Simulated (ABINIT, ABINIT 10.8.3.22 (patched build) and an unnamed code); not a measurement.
**BeSe (F-43m): one GW calculation in two programs**

Wanted: a cross-check of GW on BeSe (F-43m) between programs and kinds of potentials.

Method: PBE and many-body steps on it, plane waves, in ABINIT 10.8.3.22 (patched build) and the unnamed code.

The database entry behind the starting cell differs from later determinations by our own check (about 1.3 % short), so it need not match the best structure at ambient conditions.

## 1. The starting structure

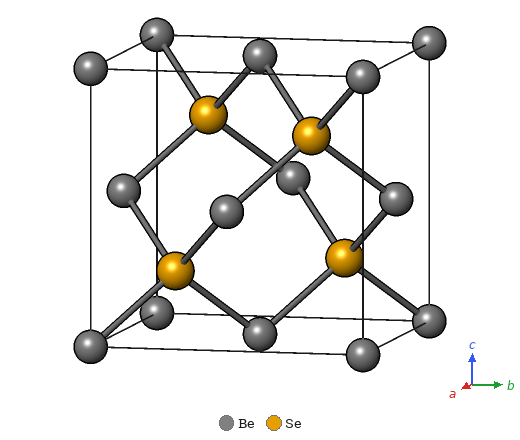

The cell as given, slightly off an axis (beryllium grey, selenium orange). This picture shows the conventional cell, with its axes. Bonds to atoms that aren't drawn are left out. Some periodic images of atoms are drawn too.

The cell and positions come from the Crystallography Open Database and are kept as given unless a step says otherwise.

## 2. Empty states on the mesh, 4×4×4 mesh, 91 bands

This step: ABINIT 10.8.3.22 (patched build); DFT, PBE, plane waves, norm-conserving pseudopotentials.

The sums over transitions need many empty states on a uniform mesh; this step solves for them.

run.abi

```
acell 3*1.0 Angstrom
rprim 
  -0.000000000000 2.535000000000 2.535000000000
  2.535000000000 0.000000000000 2.535000000000
  2.535000000000 2.535000000000 -0.000000000000
ntypat 2
znucl 4 34
natom 2
typat 1 2
xred 
  0.000000000000 0.000000000000 0.000000000000
  0.250000000000 0.250000000000 0.250000000000
pp_dirpath "pseudos"
pseudos "Be.upf, Se.upf"
ecut 39
ngkpt 4 4 4
nshiftk 1
shiftk 0 0 0
kptopt 1
chksymbreak 0
iscf -2
irdden 1
istwfk *1
nband 91
nbdbuf 8
tolwfr 1e-09
nstep 60
prtvol 0
indata_prefix "in"
outdata_prefix "out"
tmpdata_prefix "tmp"
```

Launch:

```
$ abinit run.abi > log
```

Numbers of over 12 decimals in the logs are rounded to 6 here.

Log:

```text
.Version 10.8.3.22 of ABINIT. v10.8.2 released Aug 2026.

 Symmetries : space group F-4 3 m (#216); Bravais cF (face-center cubic)
[... echo of the input left out ...]
== DATASET  1 ==================================================================
-   mpi_nproc: 1, omp_nthreads: -1 (-1 if OMP is not activated)

--- !DatasetInfo
iteration_state: {dtset: 1, }
dimensions: {natom: 2, nkpt: 8, mband: 91, nsppol: 1, nspinor: 1, nspden: 1, mpw: 2637, }
cutoff_energies: {ecut:  39.0, pawecutdg:  -1.0, }
[...]
3.40778    3.40778    3.43619    3.43619    3.43619    3.61448    3.61448    3.61765
   3.61765    3.61765    3.70967    3.70967    3.70967    3.82216    3.82365    3.82843
   3.82917    3.83013    3.84854
 prteigrs : prtvol=0 or 1, do not print more k-points.

== END DATASET(S) ==============================================================
================================================================================

 -outvars: echo values of variables after computation  --------
            nband          91
             nkpt           8
          spgroup         216
 [... the other variables as echoed above ...]

 Calculation completed.
```

Run time: 47 s. Hardware: 1 MPI rank of Arm Neoverse V1, shared host; peak memory 0.09 GiB.

This step gave:

```
gap                                                           : 2.536 eV
k of the valence top                                          : 0, 0, 0
k of the conduction bottom                                    : 0.5, 0.5, 0
least direct gap                                              : 4.698 eV
k points computed                                             : 8
lowest point of the top converged band, above the valence top : 89.3829 eV
```

On this mesh the gap is 2.536 eV.

The density comes from a self-consistent run that is not shown.

## 3. Screening, 4×4×4 mesh, 40 bands, screening to 114.3 eV

The RPA dielectric matrix is built and inverted for each q.

This step: RPA screening on PBE, plane waves, norm-conserving pseudopotentials.

Changes to run.abi since step 2:

```diff
@@ -20,10 +20,11 @@
 chksymbreak 0
-iscf -2
-irdden 1
 istwfk *1
-nband 91
-nbdbuf 8
-tolwfr 1e-09
-nstep 60
-prtvol 0
+occopt 1
+irdwfk 1
+optdriver 3
+nband 40
+ecuteps 4.2
+inclvkb 2
+awtr 1
+symchi 1
 indata_prefix "in"
```

Launch:

```
$ abinit run.abi > log
```

Log:

```text
.Version 10.8.3.22 of ABINIT. v10.8.2 released Aug 2026.

 Symmetries : space group F-4 3 m (#216); Bravais cF (face-center cubic)
[... echo of the input left out ...]
== DATASET  1 ==================================================================
-   mpi_nproc: 1, omp_nthreads: -1 (-1 if OMP is not activated)

--- !DatasetInfo
iteration_state: {dtset: 1, }
dimensions: {natom: 2, nkpt: 8, mband: 40, nsppol: 1, nspinor: 1, nspden: 1, mpw: 2637, }
cutoff_energies: {ecut:  39.0, pawecutdg:  -1.0, }
electrons: {nelect:   2.00000000E+01, charge:   0.00000000E+00, occopt:   1.00000000E+00, tsmear:   1.00000000E-02, }

 SCREENING: Calculation of the susceptibility and dielectric matrices

 Based on a program developped by R.W. Godby, V. Olevano, G. Onida, and L. Reining.
 Incorporated in ABINIT by V. Olevano, G.-M. Rignanese, and M. Torrent.
.Using double precision arithmetic ; gwpc =  8

[... cell and pseudopotentials left out ...]
--------------------------------------------------------------------------------

 ==== K-mesh for the wavefunctions ====
 Number of points in the irreducible wedge :     8
[... list of points left out ...]
 Together with 24 symmetry operations and time-reversal symmetry
 yields    64 points in the full Brillouin Zone.

 ==== Q-mesh for the screening function ====
 Number of points in the irreducible wedge :     8
[... list of points left out ...]
 Together with 24 symmetry operations and time-reversal symmetry
 yields    64 points in the full Brillouin Zone.

 setmesh: FFT mesh size selected  =    25x   25x   25
          total number of points  =        15625

 vcoul_init : cutoff-mode = AUXILIARY_FUNCTION
 q-points for optical limit:   1
     1)      0.000010    0.000020    0.000030

- screening: taking advantage of time-reversal symmetry
- Maximum band index for partially occupied states nbvw = 10
- Remaining bands to be divided among processors   nbcw = 30
- Number of bands treated by each node ~30

 Number of electrons calculated from density =   20.0000; Expected =   20.0000
 average of density, n =  0.090964
 r_s =    1.3794
 omega_plasma =   29.0931 [eV]

 calculating chi0 at frequencies [eV] :
  1    0.000000E+00    0.000000E+00
  2    0.000000E+00    2.909312E+01

--------------------------------------------------------------------------------
  q-point number  1        q = ( 0.000000, 0.000000, 0.000000) [r.l.u.]
--------------------------------------------------------------------------------
[... chi0 elements left out ...]
 For q-point:  0.000010 0.000020 0.000030
  dielectric constant =   6.8958
  dielectric constant without local fields =   7.8753

  Average fulfillment of the sum rule on Im[epsilon] for q-point    1 :     40.19  [%]
[... wings left out ...]
  q-point number  2        q = ( 0.250000, 0.000000, 0.000000) [r.l.u.]
--------------------------------------------------------------------------------
[... chi0 elements left out ...]
  Average fulfillment of the sum rule on Im[epsilon] for q-point    2 :     51.61  [%]

 [... 6 further q-points ...]
```

Elapsed: 15 s, on 1 MPI rank; peak memory 0.16 GiB.

This step gave:

* ε∞ with local fields, on this mesh, along the program's q direction: 6.896
* the same without local fields: 7.875
* plasma frequency: 29.09 eV
* plane waves in the screening matrix: 89

Local fields lower ε∞ by 12 %. On a Γ-centred mesh this coarse the value itself is usually too large, while a short band sum pulls it down.

## 4. ABINIT, norm-conserving, Godby-Needs plasmon pole

The self-energy is evaluated for the states that the input lists, and the levels follow from it, in one-shot runs by the linearised quasiparticle equation.

This step: G0W0 on PBE, plane waves, norm-conserving pseudopotentials.

Changes to run.abi since step 3:

```diff
@@ -23,8 +23,17 @@
 irdwfk 1
-optdriver 3
+optdriver 4
 nband 40
+gwcalctyp 0
+ecutsigx 39
+symsigma 1
+nkptgw 2
+kptgw 
+  0.0000000000 0.0000000000 0.0000000000
+  0.5000000000 0.5000000000 0.0000000000
+bdgw 
+  8 14
+  9 12
 ecuteps 4.2
-inclvkb 2
-awtr 1
-symchi 1
+irdscr 1
+ppmodel 1
 indata_prefix "in"
```

Launch:

```
$ abinit run.abi > log
```

Log:

```text
.Version 10.8.3.22 of ABINIT. v10.8.2 released Aug 2026.

 Symmetries : space group F-4 3 m (#216); Bravais cF (face-center cubic)
[... echo of the input left out ...]
== DATASET  1 ==================================================================
-   mpi_nproc: 1, omp_nthreads: -1 (-1 if OMP is not activated)

--- !DatasetInfo
iteration_state: {dtset: 1, }
dimensions: {natom: 2, nkpt: 8, mband: 40, nsppol: 1, nspinor: 1, nspden: 1, mpw: 2637, }
cutoff_energies: {ecut:  39.0, pawecutdg:  -1.0, }
electrons: {nelect:   2.00000000E+01, charge:   0.00000000E+00, occopt:   1.00000000E+00, tsmear:   1.00000000E-02, }

 SIGMA: Calculation of the GW corrections

 Based on a program developped by R.W. Godby, V. Olevano, G. Onida, and L. Reining.
 Incorporated in ABINIT by V. Olevano, G.-M. Rignanese, and M. Torrent.
.Using double precision arithmetic ; gwpc =  8

[... cell and pseudopotentials left out ...]
--------------------------------------------------------------------------------

 ==== K-mesh for the wavefunctions ====
 Number of points in the irreducible wedge :     8
[... list of points left out ...]
 Together with 24 symmetry operations and time-reversal symmetry
 yields    64 points in the full Brillouin Zone.

 ==== Q-mesh for screening function ====
 Number of points in the irreducible wedge :     8
[... list of points left out ...]
 Together with 24 symmetry operations and time-reversal symmetry
 yields    64 points in the full Brillouin Zone.

 vcoul_init : cutoff-mode = AUXILIARY_FUNCTION
 q-points for optical limit:   1
     1)      0.000010    0.000020    0.000030
 setmesh: FFT mesh size selected  =    40x   40x   40
          total number of points  =        64000

 Number of electrons calculated from density =   20.0000; Expected =   20.0000
 average of density, n =  0.090964
 r_s =    1.3794
 omega_plasma =   29.0931 [eV]

 === KS Band Gaps ===
  >>>> For spin  1
   Minimum direct gap =   4.6980 [eV], located at k-point      :   0.0000  0.0000  0.0000
   Fundamental gap    =   2.5364 [eV], Top of valence bands at :   0.0000  0.0000  0.0000
                                       Bottom of conduction at :   0.5000  0.5000  0.0000
 SIGMA fundamental parameters:
 PLASMON POLE MODEL  1
 number of plane-waves for SigmaX                 2637
 number of plane-waves for SigmaC and W             89
 number of plane-waves for wavefunctions          2637
 number of bands                                    40
 number of independent spin polarizations            1
 number of spinorial components                      1
 number of k-points in IBZ                           8
 number of q-points in IBZ                           8
 number of symmetry operations                      24
 number of k-points in BZ                           64
 number of q-points in BZ                           64
 number of frequencies for dSigma/dE                 9
 frequency step for dSigma/dE [eV]                0.25
 number of omega for Sigma on real axis              0
 max omega for Sigma on real axis  [eV]           0.00
 zcut for avoiding poles [eV]                     0.10

 EPSILON^-1 parameters (SCR file):
 dimension of the eps^-1 matrix on file             89
 dimension of the eps^-1 matrix used                89
 number of plane-waves for wavefunctions          2637
 number of bands                                    40
 number of q-points in IBZ                           8
 number of frequencies                               2
 number of real frequencies                          1
 number of imag frequencies                          1

 matrix elements of self-energy operator (all in [eV])

 Perturbative Calculation

--- !SelfEnergy_ee
iteration_state: {dtset: 1, }
kpoint     : [   0.000,    0.000,    0.000, ]
spin       : 1
KS_gap     :    4.698
QP_gap     :    6.422
Delta_QP_KS:    1.724
data: !SigmaeeData |
     Band     E0 <VxcDFT>   SigX SigC(E0)      Z dSigC/dE  Sig(E)    E-E0       E
        8   4.095 -14.348 -18.023   2.201   0.813  -0.230 -15.546  -1.199   2.896
        9   4.095 -14.348 -18.023   2.201   0.813  -0.230 -15.546  -1.199   2.896
       10   4.095 -14.348 -18.023   2.201   0.813  -0.230 -15.546  -1.199   2.896
       11   8.793 -12.390  -7.761  -3.988   0.820  -0.219 -11.864   0.526   9.318
       12   9.119 -10.924  -5.780  -3.957   0.817  -0.224  -9.954   0.969  10.088
       13   9.119 -10.924  -5.780  -3.957   0.817  -0.224  -9.954   0.969  10.088
       14   9.119 -10.924  -5.780  -3.957   0.817  -0.224  -9.954   0.969  10.088

--- !SelfEnergy_ee
iteration_state: {dtset: 1, }
kpoint     : [   0.500,    0.500,    0.000, ]
spin       : 1
KS_gap     :    5.347
QP_gap     :    7.062
Delta_QP_KS:    1.715
data: !SigmaeeData |
     Band     E0 <VxcDFT>   SigX SigC(E0)      Z dSigC/dE  Sig(E)    E-E0       E
        9   1.285 -12.815 -17.053   2.689   0.799  -0.251 -14.053  -1.238   0.047
       10   1.285 -12.815 -17.053   2.689   0.799  -0.251 -14.053  -1.238   0.047
       11   6.631  -9.438  -5.262  -3.601   0.829  -0.206  -8.961   0.477   7.108
       12   8.295 -10.266  -5.601  -3.736   0.824  -0.213  -9.500   0.766   9.061

== END DATASET(S) ==============================================================
================================================================================

 -outvars: echo values of variables after computation  --------
           etotal      0.0000000000E+00
            nband          40
             nkpt           8
          spgroup         216
 [... the other variables as echoed above ...]

 Calculation completed.
```

Run time: 5.1 s. Hardware: 1 MPI rank; peak memory 0.18 GiB.

Numbers from this step:

| Item | Value |
| --- | --- |
| G0W0 gap on the points computed | 4.212 eV |
| starting gap on the mesh | 2.536 eV |
| k of the valence top | 0, 0, 0 |
| k of the conduction bottom | 0.5, 0.5, 0 |
| Z at the valence top | 0.813 |
| Z at the conduction bottom | 0.829 |
| least direct G0W0 gap on the computed points | 6.422 eV |

The gap on the mesh goes from 2.54 eV to 4.21 eV, a correction of +1.68 eV.

## 5. Screening, 4×4×4 mesh, 40 bands, screening to 114.3 eV

This step: RPA screening on PBE, plane waves, norm-conserving pseudopotentials.

Changes to run.abi since step 4:

```diff
@@ -23,17 +23,14 @@
 irdwfk 1
-optdriver 4
+optdriver 3
 nband 40
-gwcalctyp 0
-ecutsigx 39
-symsigma 1
-nkptgw 2
-kptgw 
-  0.0000000000 0.0000000000 0.0000000000
-  0.5000000000 0.5000000000 0.0000000000
-bdgw 
-  8 14
-  9 12
 ecuteps 4.2
-irdscr 1
-ppmodel 1
+inclvkb 2
+awtr 1
+symchi 1
+gwcalctyp 2
+nfreqre 16
+freqremax 40 eV
+nfreqim 8
+spmeth 1
+nomegasf 120
 indata_prefix "in"
```

Launch:

```
$ abinit run.abi > log
```

Log:

```text
.Version 10.8.3.22 of ABINIT. v10.8.2 released Aug 2026.

 Symmetries : space group F-4 3 m (#216); Bravais cF (face-center cubic)
[... echo of the input left out ...]
== DATASET  1 ==================================================================
-   mpi_nproc: 1, omp_nthreads: -1 (-1 if OMP is not activated)

--- !DatasetInfo
iteration_state: {dtset: 1, }
dimensions: {natom: 2, nkpt: 8, mband: 40, nsppol: 1, nspinor: 1, nspden: 1, mpw: 2637, }
cutoff_energies: {ecut:  39.0, pawecutdg:  -1.0, }
electrons: {nelect:   2.00000000E+01, charge:   0.00000000E+00, occopt:   1.00000000E+00, tsmear:   1.00000000E-02, }

 SCREENING: Calculation of the susceptibility and dielectric matrices

 Based on a program developped by R.W. Godby, V. Olevano, G. Onida, and L. Reining.
 Incorporated in ABINIT by V. Olevano, G.-M. Rignanese, and M. Torrent.
.Using double precision arithmetic ; gwpc =  8

[... cell and pseudopotentials left out ...]
--------------------------------------------------------------------------------

 ==== K-mesh for the wavefunctions ====
 Number of points in the irreducible wedge :     8
[... list of points left out ...]
 Together with 24 symmetry operations and time-reversal symmetry
 yields    64 points in the full Brillouin Zone.

 ==== Q-mesh for the screening function ====
 Number of points in the irreducible wedge :     8
[... list of points left out ...]
 Together with 24 symmetry operations and time-reversal symmetry
 yields    64 points in the full Brillouin Zone.

 setmesh: FFT mesh size selected  =    25x   25x   25
          total number of points  =        15625

 vcoul_init : cutoff-mode = AUXILIARY_FUNCTION
 q-points for optical limit:   1
     1)      0.000010    0.000020    0.000030

- screening: taking advantage of time-reversal symmetry
- Maximum band index for partially occupied states nbvw = 10
- Remaining bands to be divided among processors   nbcw = 30
- Number of bands treated by each node ~30

 Number of electrons calculated from density =   20.0000; Expected =   20.0000
 average of density, n =  0.090964
 r_s =    1.3794
 omega_plasma =   29.0931 [eV]

 calculating chi0 at frequencies [eV] :
  1    0.000000E+00    0.000000E+00
  2    2.666667E+00    0.000000E+00
  3    5.333333E+00    0.000000E+00
[...]
23    0.000000E+00    7.409512E+01
 24    0.000000E+00    1.043267E+02

--------------------------------------------------------------------------------
  q-point number  1        q = ( 0.000000, 0.000000, 0.000000) [r.l.u.]
--------------------------------------------------------------------------------
[... chi0 elements left out ...]
  [... further frequencies ...]

 No. of calculated frequencies >  15, stop printing
 For q-point:  0.000010 0.000020 0.000030
  dielectric constant =   6.9780
  dielectric constant without local fields =   7.9771

  Average fulfillment of the sum rule on Im[epsilon] for q-point    1 :     40.19  [%]
[... wings left out ...]
  q-point number  2        q = ( 0.250000, 0.000000, 0.000000) [r.l.u.]
--------------------------------------------------------------------------------
[... chi0 elements left out ...]
  [... further frequencies ...]

 No. of calculated frequencies >  15, stop printing
  Average fulfillment of the sum rule on Im[epsilon] for q-point    2 :     51.61  [%]

 [... 6 further q-points ...]
```

Elapsed: 18 s, on 1 MPI rank; peak memory 0.17 GiB.

This step gave:

```
ε∞ with local fields, on this mesh, along the program's q direction : 6.978
the same without local fields                                       : 7.977
plasma frequency                                                    : 29.09 eV
plane waves in the screening matrix                                 : 89
```

(Part 1 of 2 ends here.)

[Paths, hosts, dates, memory and timing lines, banners, echoed tables and standing remarks are left out of the program output.]

[Logs are printed without paths, hosts, clocks, repeated set-up lines and the standing remarks that a program may print on its own settings, such as how far it seeks lower states.]

[Runs of the session that timed out or met a known fault of the program may be left out.]

[Hosts, paths, dates, database ids (printed as entryN), source tags and the programs' standing remarks are cut or masked in the printed files.]

[G0W0 gaps are taken among the corrected bands and points alone; a level outside them can change the order at an edge.]

[Where the unnamed code stands beside ABINIT at settings called matched, ABINIT's density can come from a denser mesh and the files from another edition; pairs whose starting gaps differed by over 0.03 eV were left out, so agreement reads better than it is.]
